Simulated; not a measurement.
# How fast a defect catches a hole: V_Al–H in Al₂O₃

An Al vacancy with one hydrogen atom (V_Al–H) in Al₂O₃ (R3̄c), in a supercell of 80 atoms. It takes up a hole and goes from charge −1 to 0, without light: the energy goes into the lattice (PBE curves).

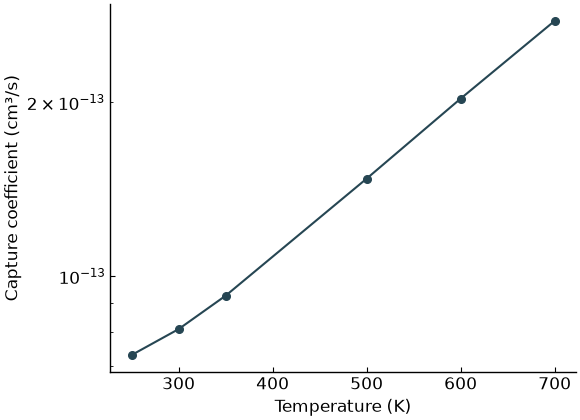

At 300 K the coefficient is 8.1 × 10⁻¹⁴ cm³/s. With 1 × 10¹⁶ such defects per cm³ a free hole would last about 0.0012 s if nothing else caught it; capture with light isn't counted. From 250 to 700 K it changes by a factor of 3.8, upwards, as is usual for capture by vibrations. Only one effective coordinate of the defect is counted, no long-range polar vibration of the host. In PBE each capture sets 0.61 eV free, which goes into vibrations; as the gap is too small there, the true figure may well be larger. Such rates depend exponentially on the curves, so errors of a power of ten or more are common, and a semilocal functional misplaces the level.

Values given without a source come from calculations.

Wall times in the study that this comes from, which may hold more runs than are used here, all on 4 threads of Arm Neoverse V1, shared host:

| run | level | formula | atoms | charge | k-mesh | cutoff | runs | wall time |
| --- | --- | --- | --- | --- | --- | --- | --- | --- |
| relaxation of atoms | PBE, spin-polarised | Al31HO48 | 80 | -1 to 0 | 1×1×1 | 420 eV | 2 | 2.4 to 3.3 min each |
| relaxation of atoms | PBE | Al31HO48 | 80 | 0 | 1×1×1 | 420 eV | 1 | 50 s |
| relaxation of atoms | PBE | Al2O3 | 10 | 0 | 2×2×2 | 420 eV | 1 | 1.3 s |
| SCF and fields at the nuclei, from a saved state | PBE, spin-polarised | Al31HO48 | 80 | -1 to 0 | 1×1×1 | 420 eV | 2 | 18 to 20 s each |
| SCF, from a saved state | PBE | Al31HO48 | 80 | 0 | 1×1×1 | 420 eV | 2 | 4.7 to 10 s each |
| SCF and bands | PBE | Al2O3 | 10 | 0 | 2×2×2 to 7×7×7 | 420 eV | 2 | 2.9 to 5.3 s each |
| SCF, from a saved state | PBE, spin-polarised | Al31HO48 | 80 | -1 to 0 | 1×1×1 | 420 eV to 820 eV | 20 | 7.4 to 85 s each |
| SCF | PBE, spin-polarised | Al31HO48 | 80 | 0 | 1×1×1 | 820 eV | 1 | 83 s |
| SCF and states at listed k-points, from a saved state | PBE | Al2O3 | 10 | 0 | 7×7×7 | 420 eV | 1 | 2 s |
| capture-carriers (post-processing) | PBE | Al31HO48 | 80 | 0 | – | – | 1 | 0.47 s |

Each time is that of one step. Some steps read the files of earlier runs, which need not all be listed here.
